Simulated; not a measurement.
# C₃H₄AlF: a short trajectory

What does C₃H₄AlF do in its first 60 fs with a Langevin thermostat, with the temperature set to 500 K?

The runs use an electronic-structure code, Gaussian basis; r2SCAN/6-31G* with D4 dispersion.

### Step 1. The geometry

An earlier PBE0-D4 in a triple-zeta def2 set relaxation fixed the geometry.

SMILES `FC[C]1=[CH][AlH]1`, 9 atoms, charge 0, spin multiplicity 1.

Atoms are counted from 1 here; the program's logs count them from 0.

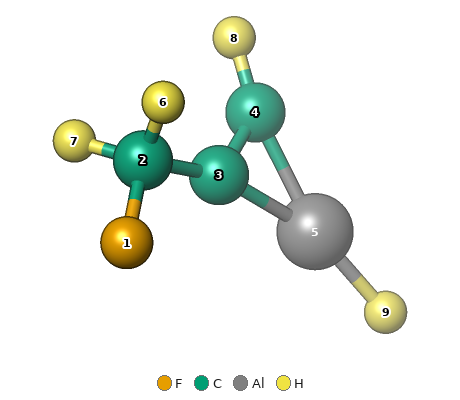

The geometry (fluorine amber, carbon teal, aluminium grey, hydrogen yellow); atoms are numbered from 1 in the order of the file.

### Step 2. The run

File in.yaml:

```yaml
crystal:
  periodic: [false, false, false]
  atoms:
    - {symbol: F, position_ang: [0.821260, 1.103665, -1.886719]}
    - {symbol: C, position_ang: [0.933234, 0.031945, -1.017958]}
    - {symbol: C, position_ang: [-0.092256, 0.067732, 0.040244]}
    - {symbol: C, position_ang: [-0.321398, -0.800087, 1.074570]}
    - {symbol: Al, position_ang: [-1.530776, 0.596766, 1.089405]}
    - {symbol: H, position_ang: [1.938599, 0.064825, -0.582109]}
    - {symbol: H, position_ang: [0.843222, -0.884756, -1.612370]}
    - {symbol: H, position_ang: [0.230895, -1.708446, 1.314065]}
    - {symbol: H, position_ang: [-2.734379, 1.481955, 1.563671]}
basis:
  gaussian: {orbitals: "6-31G*"}
magnetization: {spin_polarized: true, initial_magnetization: 0}
hamiltonian: {xc: {name: r2SCAN}, dispersion: d4}
md: {timestep: 2 fs, n_steps: 30, ensemble: nvt_langevin, temperature: 500, initial_velocities: maxwell_boltzmann, friction: 0.01, seed: 860}
```

On the command line:

```bash
$ dft run in.yaml --threads 2 --pin off --events-out ev --progress --plain --max-ram 4352MiB
```

What it wrote, shortened:

```text
Functional definition: r2SCAN
  name "r2SCAN"
  cite "Furness, Kaplan, Ning, Perdew & Sun, J. Phys. Chem. Lett. 11, 8208 (2020) doi:10.1021/acs.jpclett.0c02405"
  cite "Furness, Kaplan, Ning, Perdew & Sun, J. Phys. Chem. Lett. 11, 9248 (2020) doi:10.1021/acs.jpclett.0c03077"
  parent r2scan
[...]
997 factors; their error is unknown
[...]
mean field -12482.98985041 eV, -458.7414157281 hartree, gradient 6.0e-5 eV, S^2 0.000000; 0 other end points of the search recorded, 0 dependent functions left out
[...]
reference -12482.98986623 eV, -458.7414163096 hartree; 22, 22 occupied and 65, 65 virtual orbitals, 997 factors
md step     0: t =     0.00 fs  T =   444.4 K  F+E_penalty+E_count = -12483.03065943 eV  E_kin = 0.517040 eV  (34 SCF iters)
[...]
md step     7: t =    14.00 fs  T =   203.0 K  F+E_penalty+E_count = -12482.67068065 eV  E_kin = 0.236123 eV  (36 SCF iters, 3 dispersion substeps)
[...]
md step    14: t =    28.00 fs  T =   401.5 K  F+E_penalty+E_count = -12482.79372717 eV  E_kin = 0.467084 eV  (36 SCF iters, 3 dispersion substeps)
[...]
md step    21: t =    42.00 fs  T =   386.6 K  F+E_penalty+E_count = -12482.67938472 eV  E_kin = 0.449750 eV  (36 SCF iters, 3 dispersion substeps)
[...]
md step    28: t =    56.00 fs  T =   252.6 K  F+E_penalty+E_count = -12482.41824978 eV  E_kin = 0.293869 eV  (37 SCF iters, 3 dispersion substeps)
[...]
md step    29: t =    58.00 fs  T =   196.1 K  F+E_penalty+E_count = -12482.42400858 eV  E_kin = 0.228100 eV  (37 SCF iters, 3 dispersion substeps)
[...]
md step    30: t =    60.00 fs  T =   246.5 K  F+E_penalty+E_count = -12482.52428000 eV  E_kin = 0.286740 eV  (37 SCF iters, 3 dispersion substeps)
Total energy: -12482.52429587 eV, -458.7243069144 hartree
Atom 0 at     1.012688     1.146987    -1.775964 Å, force    -0.137870     0.342933    -0.148903 eV/Å
Atom 1 at     0.739740    -0.040794    -1.129840 Å, force     0.966589    -0.422340    -0.321032 eV/Å
Atom 2 at    -0.157407     0.073560    -0.002090 Å, force    -2.358609    -1.034506     1.705881 eV/Å
Atom 3 at    -0.424563    -0.898958     0.996246 Å, force    -1.124731     4.152611    -0.342998 eV/Å
Atom 4 at    -1.526086     0.805997     1.142799 Å, force     1.602748    -2.240479    -0.621258 eV/Å
Atom 5 at     1.640689    -0.403761    -0.661573 Å, force     1.203353    -0.216142    -0.124657 eV/Å
Atom 6 at     0.466004    -0.798878    -1.881378 Å, force    -0.381573     0.143262     0.095089 eV/Å
Atom 7 at     0.115035    -1.776238     1.310254 Å, force     0.191076    -0.725223    -0.294827 eV/Å
Atom 8 at    -2.610231     1.831018     1.647979 Å, force     0.039015    -0.000116     0.052705 eV/Å
Dipole moment:    -0.127694    -0.128154     0.204948 e Å
```

It took 3 min on 2 threads of Intel Xeon at 2.70GHz, shared host.

### Step 3. Frames and traces

Every 2 steps, with energies from the start:

```csv
time (fs),T (K),potential (meV),C4–Al5 (Å)
0.0,444,0.0,1.848
4.0,265,208.5,1.886
8.0,179,312.6,1.928
12.0,210,311.4,1.942
16.0,338,202.4,1.933
20.0,332,200.5,1.911
24.0,297,335.6,1.858
28.0,402,236.9,1.803
32.0,351,273.0,1.765
36.0,282,424.4,1.768
40.0,344,446.4,1.814
44.0,383,405.1,1.867
48.0,481,317.5,1.934
52.0,422,434.4,1.986
56.0,253,612.4,2.033
60.0,246,506.4,2.035
```

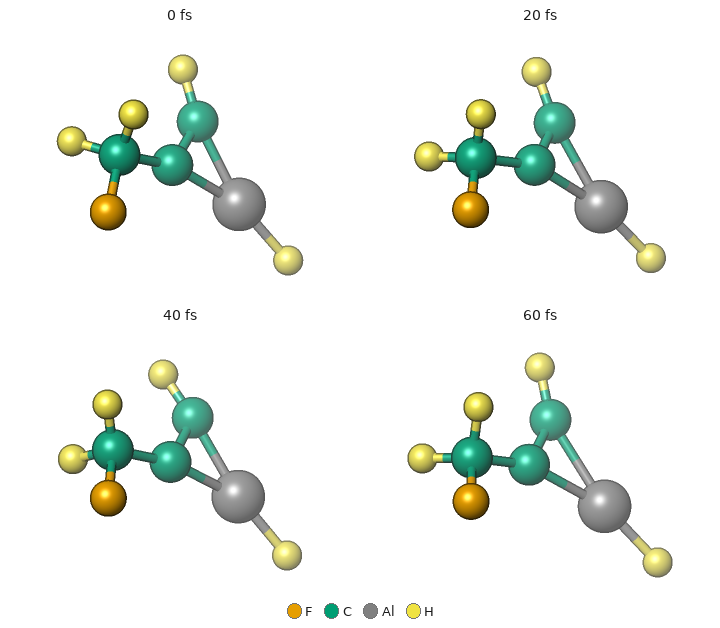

Four frames; sticks are those of the first frame.

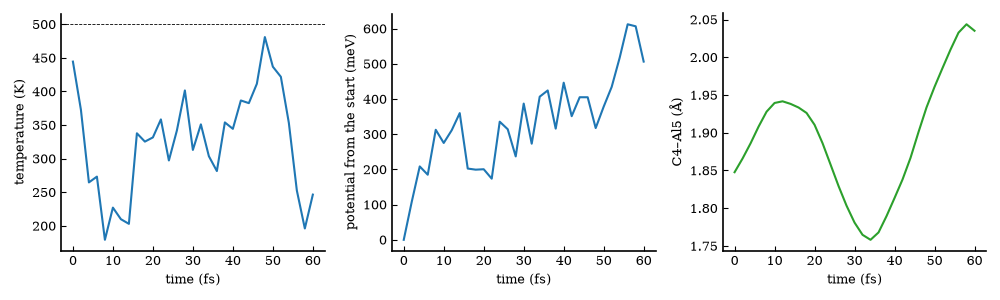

Temperature (the set value dashed), potential energy and the bond that swings most.

Positions (Å) and forces (eV/Å) at 60.0 fs:

```xyz
9

F     1.013    1.147   -1.776   -0.138    0.343   -0.149
C     0.740   -0.041   -1.130    0.967   -0.422   -0.321
C    -0.157    0.074   -0.002   -2.359   -1.035    1.706
C    -0.425   -0.899    0.996   -1.125    4.153   -0.343
Al   -1.526    0.806    1.143    1.603   -2.240   -0.621
H     1.641   -0.404   -0.662    1.203   -0.216   -0.125
H     0.466   -0.799   -1.881   -0.382    0.143    0.095
H     0.115   -1.776    1.310    0.191   -0.725   -0.295
H    -2.610    1.831    1.648    0.039    0.000    0.053
```

### Step 4. Summary of results

```
                         quantity                          value
                           length             30 steps of 2.0 fs
temperature, first and last frame                     444, 246 K
         temperature, second half  mean 345 K, from 196 to 481 K
           swing of the potential                        612 meV
                  range of C4–Al5               1.758 to 2.044 Å
```

In words: The temperature starts at 444 K and ranges from 179 to 481 K; in so small a system it swings widely. The first value differs from the one set because the log counts other degrees of freedom than the draw of velocities did. C4–Al5 swings most, by 0.29 Å; no bond breaks. A run of 60 fs gives no averages.
